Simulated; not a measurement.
# Li2MnP2O7: paramagnetic NMR shifts

Wanted: contact shifts and dipolar anisotropies of 7Li, 31P and 17O in paramagnetic Li2MnP2O7 at 340 K.

Main program and level: unnamed code; DFT, PBEsol+U, plane-wave PAW, default files (PAW set soft_2), collinear spin, scalar-relativistic.

## 1. The structure

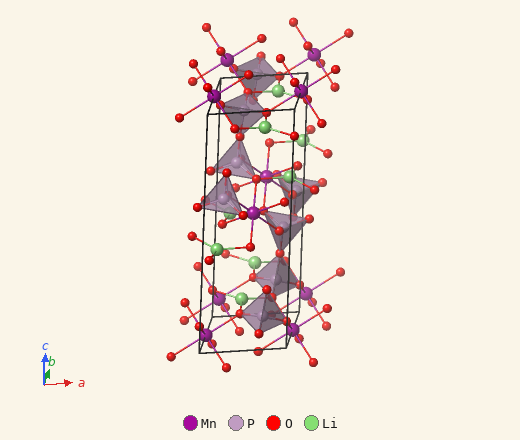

Start, viewed slightly off an axis; manganese purple, phosphorus pink, oxygen red, lithium green. 1×2×1 cells are drawn. Some periodic images of atoms are drawn too.

The cell is a computed entry of the Materials Project; it need not be the form that is stable at ambient conditions. The atoms were relaxed beforehand at this level of theory at fixed cell, with all moments parallel.

## 2. Saturated spin state

The hyperfine field is read from the state with all Mn moments parallel, which stands for the saturated paramagnet. A Hubbard U holds the open shell closer to the ion than the plain functional does, which changes how much spin reaches the ligands.

input.yaml reads:

```yaml
crystal:
  lattice:
    - [5.1260797624, 0.0, 0.0]
    - [2.5595811905, 4.4774162464, 0.0]
    - [0.0082781561, 2.6459105752, 13.0788870924]
  atoms:
    - { symbol: Mn, position: [0.0, 0.5, 0.0], spin: 5.0 }
    - { symbol: Mn, position: [0.5, 0.5, 0.5], spin: 5.0 }
    - { symbol: P, position: [0.2934483068, 0.9153010952, 0.8713557221] }
    - { symbol: P, position: [0.2084556362, 0.0846490986, 0.6287339566] }
    - { symbol: P, position: [0.7915443638, 0.9153509014, 0.3712660434] }
    - { symbol: P, position: [0.7065516932, 0.0846989048, 0.1286442779] }
    - { symbol: O, position: [0.905690868, 0.1190535284, 0.5951562812] }
    - { symbol: O, position: [0.0252017359, 0.8805928531, 0.9050992203] }
    - { symbol: O, position: [0.9747982641, 0.1194071469, 0.0949007797] }
    - { symbol: O, position: [0.094309132, 0.8809464716, 0.4048437188] }
    - { symbol: O, position: [0.211594782, 0.3832083912, 0.5987706242] }
    - { symbol: O, position: [0.594916506, 0.6169528125, 0.901084547] }
    - { symbol: O, position: [0.405083494, 0.3830471875, 0.098915453] }
    - { symbol: O, position: [0.788405218, 0.6167916088, 0.4012293758] }
    - { symbol: O, position: [0.7050929586, 0.8170531232, 0.0943687442] }
    - { symbol: O, position: [0.5225808077, 0.1829735948, 0.4055088804] }
    - { symbol: O, position: [0.4774191923, 0.8170264052, 0.5944911196] }
    - { symbol: O, position: [0.2949070414, 0.1829468768, 0.9056312558] }
    - { symbol: O, position: [0.2460044693, 1.0003488723, 0.7500506299] }
    - { symbol: O, position: [0.7539955307, -0.0003488723, 0.2499493701] }
    - { symbol: Li, position: [0.3633145268, 0.7679303359, 0.1031459879] }
    - { symbol: Li, position: [0.1316017985, 0.2323794247, 0.3968268967] }
    - { symbol: Li, position: [0.8683982015, 0.7676205753, 0.6031731033] }
    - { symbol: Li, position: [0.6366854732, 0.2320696641, 0.8968540121] }
magnetization:
  spin_polarized: true
kpoints:
  mp_grid: { grid: [5, 5, 2] }
scf:
  lower_state_search: "off"
  occupations: { method: fermi_dirac, width: 0.02 }
hamiltonian:
  xc: pbesol
  hubbard: [{ species: Mn, l: d, u_eff: 3.9 }]
output:
  efg:
    contact_densities: true
    quadrupole_moments_barn: { Mn: 0.33, O: -0.02558, Li: -0.0401 }
  forces: false
  write_density: true
  write_potential: true
  elf: true
  volumetric_format: npy
```

On the command line:

```
$ dft run input.yaml --threads 8 --pin off --max-ram 16384MiB --backend cpu --events-out ev --progress --plain --runs-dir out
```

Numbers of over 12 decimals in the logs are rounded to 6 here.

The log of the run:

```text
[a pick of lines, long numbers rounded; other set-up, energy and force rows are left out]
Functional definition: PBEsol
Crystal: 24 atoms, lattice volume = 300.181 Å³
Basis set: ecut = 420 eV, 5869 PW (Γ)
Symmetry: 2 space group operations
Magnetic group: BNS 2.4 (UNI 4), of the structure as read, at distance tolerance 6.7e-5 Å
k-points: 26 of 50
Functional: x = pbesol(κ = 0.804, μ = 0.123457), c = pbesol(β = 0.046)
SCF iter   1: F=—  HF=-19412.199211 eV  |F-HF|=—  |Δ(HF+E_count)|=         —  Δρ=3.04e-1 (↑1.00e-1 ↓3.04e-1)  dr2=6.55e2  dr2_m=3.76e1  M=2.000 μB ∫|m|=2.467 μB  β_m=0.30  ethr=3.10e-3  ⟨swp⟩=7.1  Hψ=24716  notcnv=0  defer=161
preconditioner: auto → Kerker (q_TF=auto, 2.419 Å⁻¹)  [metal: Δε(μ)=0.001 eV  Ē_g=15.457 eV  σ=0.020 eV  W_gap=0.01  n_scr=58 (ndim 8)  ℏωp=23.7 eV  f_vac=0.109  D(μ)=8.45/eV (n_scr^D=52)]
SCF iter   2: F=—  HF=-19387.480447 eV  |F-HF|=—  |Δ(HF+E_count)|=    2.47e1  Δρ=6.63e-2 (↑6.63e-2 ↓6.00e-2)  dr2=3.44e1  dr2_m=1.54e-1  M=10.000 μB ∫|m|=10.001 μB  β_m=0.30  ethr=3.10e-3  ⟨swp⟩=6.3  Hψ=16969  notcnv=0  defer=1208
preconditioner: auto → Resta (q_TF=auto, 2.419 Å⁻¹)  ε∞=3.1  [insulator: Δε(μ)=3.529 eV  Ē_g=16.186 eV  σ=0.020 eV  W_gap=1.00  n_scr=58 (ndim 8)  ℏωp=23.7 eV  f_vac=0.098  D(μ)=0.00/eV (n_scr^D=0)  ε∞_Penn≈3.1]
SCF iter   3: F=—  HF=-19379.017068 eV  |F-HF|=—  |Δ(HF+E_count)|=    8.46e0  Δρ=3.43e-2 (↑3.27e-2 ↓3.43e-2)  dr2=1.00e1  dr2_m=7.52e-2  M=10.000 μB ∫|m|=10.003 μB  β_m=0.30  ethr=3.10e-3  ⟨swp⟩=5.3  Hψ=11234  notcnv=0  defer=1021
SCF iter   4: F=—  HF=-19377.136669 eV  |F-HF|=—  |Δ(HF+E_count)|=    1.88e0  Δρ=2.02e-2 (↑1.66e-2 ↓2.02e-2)  dr2=3.10e0  dr2_m=1.05e-1  M=10.000 μB ∫|m|=10.004 μB  β_m=0.45  ethr=3.10e-3  ⟨swp⟩=2.6  Hψ=10381  notcnv=0  defer=1050
SCF iter   5: F=—  HF=-19377.020321 eV  |F-HF|=—  |Δ(HF+E_count)|=   1.16e-1  Δρ=7.88e-3 (↑6.63e-3 ↓7.88e-3)  dr2=5.21e-1  dr2_m=3.15e-2  M=10.000 μB ∫|m|=10.009 μB  β_m=0.67  ethr=2.13e-3  ⟨swp⟩=3.9  Hψ=9050  notcnv=0  defer=1050
SCF iter   6: F=—  HF=-19377.123337 eV  |F-HF|=—  |Δ(HF+E_count)|=   1.03e-1  Δρ=1.29e-3 (↑1.29e-3 ↓1.12e-3)  dr2=2.72e-2  dr2_m=1.56e-4  M=10.000 μB ∫|m|=10.015 μB  β_m=0.82  ethr=3.57e-4  ⟨swp⟩=4.9  Hψ=8821  notcnv=0  defer=1054
SCF iter   7: F=—  HF=-19377.148239 eV  |F-HF|=—  |Δ(HF+E_count)|=   2.49e-2  Δρ=8.55e-4 (↑8.55e-4 ↓8.53e-4)  dr2=9.06e-3  dr2_m=1.24e-5  M=10.000 μB ∫|m|=10.015 μB  β_m=0.80  ethr=1.87e-5  ⟨swp⟩=4.7  Hψ=9855  notcnv=0  defer=1054
SCF iter   8: F=—  HF=-19377.152240 eV  |F-HF|=—  |Δ(HF+E_count)|=   4.00e-3  Δρ=4.33e-4 (↑4.30e-4 ↓4.33e-4)  dr2=2.32e-3  dr2_m=1.69e-6  M=10.000 μB ∫|m|=10.015 μB  β_m=0.83  ethr=6.21e-6  ⟨swp⟩=3.6  Hψ=8321  notcnv=0  defer=1055
SCF iter   9: F=—  HF=-19377.154712 eV  |F-HF|=—  |Δ(HF+E_count)|=   2.47e-3  Δρ=1.40e-4 (↑1.40e-4 ↓1.34e-4)  dr2=2.75e-4  dr2_m=2.94e-6  M=10.000 μB ∫|m|=10.015 μB  β_m=0.86  ethr=1.59e-6  ⟨swp⟩=3.6  Hψ=7658  notcnv=0  defer=1057
SCF iter  10: F=—  HF=-19377.155296 eV  |F-HF|=—  |Δ(HF+E_count)|=   5.84e-4  Δρ=3.23e-5 (↑3.23e-5 ↓3.09e-5)  dr2=1.76e-5  dr2_m=1.11e-7  M=10.000 μB ∫|m|=10.015 μB  β_m=0.87  ethr=1.89e-7  ⟨swp⟩=3.1  Hψ=7718  notcnv=0  defer=1055
SCF iter  11: F=—  HF=-19377.155194 eV  |F-HF|=—  |Δ(HF+E_count)|=   1.02e-4  Δρ=2.17e-5 (↑2.17e-5 ↓1.48e-5)  dr2=2.96e-6  dr2_m=1.06e-7  M=10.000 μB ∫|m|=10.015 μB  β_m=0.80  ethr=1.20e-8  ⟨swp⟩=2.9  Hψ=8982  notcnv=0  defer=1054
SCF iter  12: F=—  HF=-19377.155198 eV  |F-HF|=—  |Δ(HF+E_count)|=   3.51e-6  Δρ=5.32e-6 (↑5.32e-6 ↓5.05e-6)  dr2=2.99e-7  dr2_m=3.46e-9  M=10.000 μB ∫|m|=10.015 μB  β_m=0.84  ethr=2.03e-9  ⟨swp⟩=2.7  Hψ=8206  notcnv=0  defer=1054
SCF iter  13: F=—  HF=-19377.155199 eV  |F-HF|=—  |Δ(HF+E_count)|=   8.24e-7  Δρ=4.00e-6 (↑3.89e-6 ↓4.00e-6)  dr2=1.41e-7  dr2_m=3.64e-11  M=10.000 μB ∫|m|=10.015 μB  β_m=0.70  ethr=6.85e-11  ⟨swp⟩=17.3  Hψ=31034  notcnv=0
SCF iter  14: F=-19377.155199 eV  HF=-19377.155199 eV  |F-HF|=9.07e-9  |Δ(HF+E_count)|=   5.40e-8  Δρ=6.02e-7 (↑5.88e-7 ↓6.02e-7)  dr2=2.82e-9  dr2_m=5.24e-11  M=10.000 μB ∫|m|=10.015 μB  ethr=6.85e-11  ⟨swp⟩=3.5  Hψ=12613  notcnv=0
SCF 1 converged in 14 iterations: F = -19377.155199 eV  dr2 = 2.82e-9
SCF converged after 14 iterations
Magnetization: 10.0000 μB (78.0000 up, 68.0000 down)
Absolute magnetization: 10.0152 μB (∫|ρ↑−ρ↓|, with the PAW one-centre terms)
Per-site moments (μB) at R_I (Å): [(4.281966, 0.903647), (4.282225, 0.903698), (0.00465982, 0.631179), (0.0046491, 0.631143), (0.0046491, 0.631143), (0.00465982, 0.631179), (0.013929, 0.631143), (0.013962, 0.631179), (0.013962, 0.631179), (0.013929, 0.631143), (0.014013, 0.631450), (0.014027, 0.631422), (0.014027, 0.631422), (0.014013, 0.631450), (0.013986, 0.631356), (0.013967, 0.631355), (0.013967, 0.631355), (0.013986, 0.631356), (0.00485312, 0.654987), (0.00485312, 0.654987), (0.000419211, 0.780206), (0.000417423, 0.780305), (0.000417423, 0.780305), (0.000419211, 0.780206)]
Free energy (F): -19377.155199 eV
Fermi energy:    5.887488 eV
--- PAW observables at the nuclei: V_zz in 10²¹ V/m², potentials from the cell's mean, atoms counted from 1 ---
  atom   1  Mn V_zz =    +0.565358   η = 0.8650   by run symmetry: allowed   C_q = +4.5112 MHz
[...]
atom   6  P  V_zz =    +5.553322   η = 0.0128   by run symmetry: allowed
            electrostatic potential = -1487.464659 V   contact ρ = 15949.442994 e/Å³   contact ρ_s (e/Å³): all electrons +0.318316, valence +0.312077
  atom   7  O  V_zz =    +8.850930   η = 0.2958   by run symmetry: allowed   C_q = -5.4745 MHz
            electrostatic potential = -618.919395 V   contact ρ = 2142.385223 e/Å³   contact ρ_s (e/Å³): all electrons +0.384266, valence +0.401410
  atom   8  O  V_zz =    +8.852128   η = 0.2984   by run symmetry: allowed   C_q = -5.4752 MHz
            electrostatic potential = -618.918212 V   contact ρ = 2142.379074 e/Å³   contact ρ_s (e/Å³): all electrons +0.384485, valence +0.401699
  atom   9  O  V_zz =    +8.852128   η = 0.2984   by run symmetry: allowed   C_q = -5.4752 MHz
            electrostatic potential = -618.918212 V   contact ρ = 2142.379074 e/Å³   contact ρ_s (e/Å³): all electrons +0.384485, valence +0.401699
  atom  10  O  V_zz =    +8.850930   η = 0.2958   by run symmetry: allowed   C_q = -5.4745 MHz
            electrostatic potential = -618.919395 V   contact ρ = 2142.385223 e/Å³   contact ρ_s (e/Å³): all electrons +0.384266, valence +0.401410
  atom  11  O  V_zz =    +8.930547   η = 0.2742   by run symmetry: allowed   C_q = -5.5237 MHz
            electrostatic potential = -618.887502 V   contact ρ = 2142.359058 e/Å³   contact ρ_s (e/Å³): all electrons +0.384990, valence +0.402319
  atom  12  O  V_zz =    +8.933787   η = 0.2714   by run symmetry: allowed   C_q = -5.5257 MHz
            electrostatic potential = -618.887737 V   contact ρ = 2142.364091 e/Å³   contact ρ_s (e/Å³): all electrons +0.386096, valence +0.403407
  atom  13  O  V_zz =    +8.933787   η = 0.2714   by run symmetry: allowed   C_q = -5.5257 MHz
            electrostatic potential = -618.887737 V   contact ρ = 2142.364091 e/Å³   contact ρ_s (e/Å³): all electrons +0.386096, valence +0.403407
  atom  14  O  V_zz =    +8.930547   η = 0.2742   by run symmetry: allowed   C_q = -5.5237 MHz
            electrostatic potential = -618.887502 V   contact ρ = 2142.359058 e/Å³   contact ρ_s (e/Å³): all electrons +0.384990, valence +0.402319
  atom  15  O  V_zz =    +8.970714   η = 0.3097   by run symmetry: allowed   C_q = -5.5486 MHz
            electrostatic potential = -618.916339 V   contact ρ = 2142.293156 e/Å³   contact ρ_s (e/Å³): all electrons +0.380996, valence +0.398445
  atom  16  O  V_zz =    +8.973398   η = 0.3092   by run symmetry: allowed   C_q = -5.5502 MHz
            electrostatic potential = -618.914832 V   contact ρ = 2142.290553 e/Å³   contact ρ_s (e/Å³): all electrons +0.380257, valence +0.397692
  atom  17  O  V_zz =    +8.973398   η = 0.3092   by run symmetry: allowed   C_q = -5.5502 MHz
            electrostatic potential = -618.914832 V   contact ρ = 2142.290553 e/Å³   contact ρ_s (e/Å³): all electrons +0.380257, valence +0.397692
  atom  18  O  V_zz =    +8.970714   η = 0.3097   by run symmetry: allowed   C_q = -5.5486 MHz
            electrostatic potential = -618.916339 V   contact ρ = 2142.293156 e/Å³   contact ρ_s (e/Å³): all electrons +0.380996, valence +0.398445
  atom  19  O  V_zz =   +15.400492   η = 0.0066   by run symmetry: allowed   C_q = -9.5255 MHz
            electrostatic potential = -617.653947 V   contact ρ = 2139.101894 e/Å³   contact ρ_s (e/Å³): all electrons +0.127931, valence +0.133812
  atom  20  O  V_zz =   +15.400492   η = 0.0066   by run symmetry: allowed   C_q = -9.5255 MHz
            electrostatic potential = -617.653947 V   contact ρ = 2139.101894 e/Å³   contact ρ_s (e/Å³): all electrons +0.127931, valence +0.133812
  atom  21  Li V_zz =    +0.345384   η = 0.0409   by run symmetry: allowed   C_q = -0.3349 MHz
            electrostatic potential = -167.198594 V   contact ρ = 93.072554 e/Å³   contact ρ_s (e/Å³): all electrons +0.001582, valence +0.001588
  atom  22  Li V_zz =    +0.345438   η = 0.0385   by run symmetry: allowed   C_q = -0.3349 MHz
            electrostatic potential = -167.199118 V   contact ρ = 93.072608 e/Å³   contact ρ_s (e/Å³): all electrons +0.001560, valence +0.001567
  atom  23  Li V_zz =    +0.345438   η = 0.0385   by run symmetry: allowed   C_q = -0.3349 MHz
            electrostatic potential = -167.199118 V   contact ρ = 93.072608 e/Å³   contact ρ_s (e/Å³): all electrons +0.001560, valence +0.001567
  atom  24  Li V_zz =    +0.345384   η = 0.0409   by run symmetry: allowed   C_q = -0.3349 MHz
            electrostatic potential = -167.198594 V   contact ρ = 93.072554 e/Å³   contact ρ_s (e/Å³): all electrons +0.001582, valence +0.001588
--- Band table (eV; the first three rows and the last of 52) ---
  k-point 0 ↑: bands = ["-75.7134", "-75.7091", "-44.6088", "-44.6047", "-44.5937", "-44.5892", "-44.5816", "-44.5775", "-38.9635", "-38.9631", "-38.9629", "-38.9625", "-17.8278", "-17.7589", "-16.6917", "-16.4742", "-15.3130", "-15.1227", "-14.4243", "-14.4185", "-14.3976", "-14.3924", "-14.3378", "-14.3199", "-14.3108", "-14.2941", "-7.3336", "-7.0797", "-3.9391", "-3.6131", "-2.9986", "-2.9682", "-2.6586", "-2.654 [...]
  k-point 1 ↑: bands = ["-75.7134", "-75.7091", "-44.6088", "-44.6047", "-44.5937", "-44.5892", "-44.5816", "-44.5775", "-38.9635", "-38.9631", "-38.9629", "-38.9625", "-17.7953", "-17.7952", "-16.5873", "-16.5868", "-15.2122", "-15.2118", "-14.4167", "-14.4163", "-14.4037", "-14.4020", "-14.3246", "-14.3238", "-14.3049", "-14.3035", "-7.2119", "-7.2115", "-3.7712", "-3.7712", "-2.9819", "-2.9814", "-2.5895", "-2.588 [...]
  k-point 2 ↑: bands = ["-75.7134", "-75.7091", "-44.6088", "-44.6047", "-44.5937", "-44.5892", "-44.5816", "-44.5775", "-38.9635", "-38.9630", "-38.9630", "-38.9626", "-17.8110", "-17.7604", "-16.6471", "-16.4848", "-15.2794", "-15.1357", "-14.4294", "-14.4236", "-14.4193", "-14.3999", "-14.3718", "-14.3671", "-14.3253", "-14.3054", "-7.2813", "-7.1081", "-3.8230", "-3.7122", "-3.0470", "-2.9923", "-2.5557", "-2.549 [...]
  k-point 25 ↓: bands = ["-70.6675", "-70.6633", "-39.6531", "-39.6492", "-39.6350", "-39.6306", "-39.6184", "-39.6145", "-38.9625", "-38.9623", "-38.9620", "-38.9618", "-17.7476", "-17.7384", "-16.4929", "-16.4634", "-15.1567", "-15.1311", "-14.4981", "-14.4902", "-14.3685", "-14.3582", "-14.3483", "-14.3262", "-14.3170", "-14.2971", "-7.1271", "-7.1019", "-3.4673", "-3.4205", "-2.7932", "-2.7078", "-2.3583", "-2.32 [...]
Occupation matrices written to <dir>
```

Run time: 42 s. Hardware: 8 threads of Arm Neoverse V1, shared host; peak memory 2.5 GiB.

The cell holds 10.00 μB on 2 Mn, so S = 2.50. The contact field is B = (2μ₀/3) μB ρ_s, 7.769 T for 1 e/Å³, and A_iso = γB/(2πS) sums over all ions. The valence part leaves out the polarisation of the shells that the files keep in the core (H has none; for Li and Na most or all inner electrons count as valence):

```tsv
site	atom	atoms in cell	links to Mn	field (T)	valence part (T)	A_iso (MHz)
Li(1)	21	2	3 Mn through links of 104 to 106° (3)	0.0123	0.0123	0.0813
Li(2)	22	2	3 Mn through links of 104 to 106° (3)	0.0121	0.0122	0.0802
P	3	4	3 Mn through links of 131° (3)	2.47	2.42	17.1
O(1)	7	4	bonded to 1 Mn at 2.21 Å	2.99	3.12	-6.90
O(2)	11	4	bonded to 1 Mn at 2.21 Å	2.99	3.13	-6.91
O(3)	15	4	bonded to 1 Mn at 2.19 Å	2.96	3.10	-6.84
O(4)	19	2	no Mn within 3.2 Å	0.994	1.04	-2.30
```

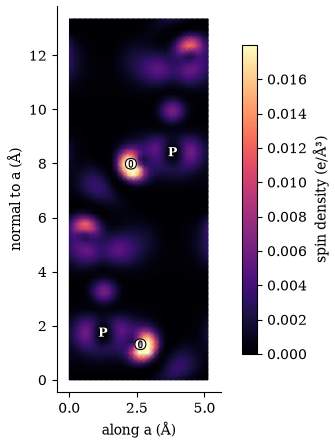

Spin density in the ac plane at fractional y = 0.085, with atoms of P and O within 0.2 Å of it. The map starts off the cell's origin, so that atoms lie inside it.

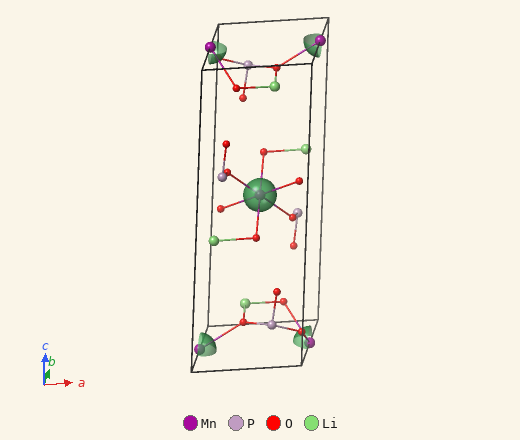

Surface of spin density = 0.65 e/Å³, which holds about 70 % of the integral of its size.

(Continued in part 2 of 2.)

[Logs are printed without paths, hosts, clocks, repeated set-up lines and the standing remarks that a program may print on its own settings, such as how far it seeks lower states.]

[Hosts, paths, dates, database ids (printed as entryN), source tags and the programs' standing remarks are cut or masked in the printed files.]
